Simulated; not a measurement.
# KTaO₃: from ε₂ to the dielectric constant ε∞

KTaO₃, cubic, space group Pm3̄m (No. 221); a = 3.988 Å. The response was computed with LDA, from independent transitions between the bands, on a mesh of 6 × 6 × 6 k-points, with Gaussian lines of 0.17 eV full width.

By the Kramers–Kronig relation, ε₂ at all energies fixes ε₁ at zero, which with the ions held still is ε∞.

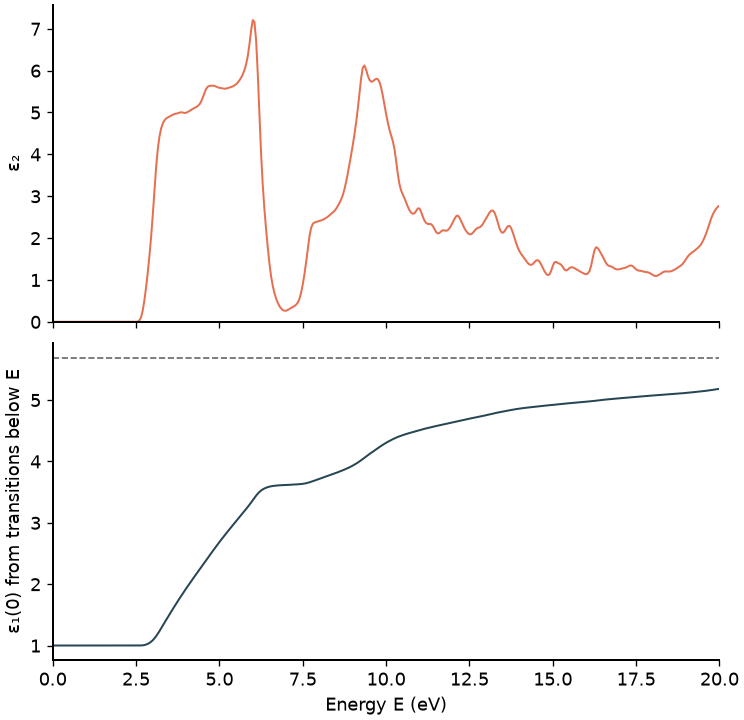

The lower curve adds up the transitions by ε₁(0) = 1 + (2/π) ∫ ε₂(E)/E dE, from zero to the energy on the axis. The dashed line marks where the run's own curve of ε₁ starts, 5.69. Half of what exceeds 1 is reached at 6.0 eV; transitions above 8 eV add 1.98. The integral ends at 5.18; the missing 0.51 belongs to transitions beyond the plot. Weighted with E instead of 1/E, the same integral counts electrons: up to 20 eV it comes to 13.0 electrons for each KTaO₃.

Local fields, left out here, as a rule lower ε∞. Excitons are missing, so measured absorption is stronger near its onset. LDA as a rule gives too small a gap, and with it too large a dielectric constant. Spin–orbit coupling, sizeable for Ta, isn't included.

The run (SCF and optical response, LDA, KTaO3, 5 atoms, k-mesh 6×6×6, cutoff 420 eV, dense mesh 6×6×6) took 6.4 s on 4 threads of Intel Xeon Platinum 8488C (Sapphire Rapids), shared host.
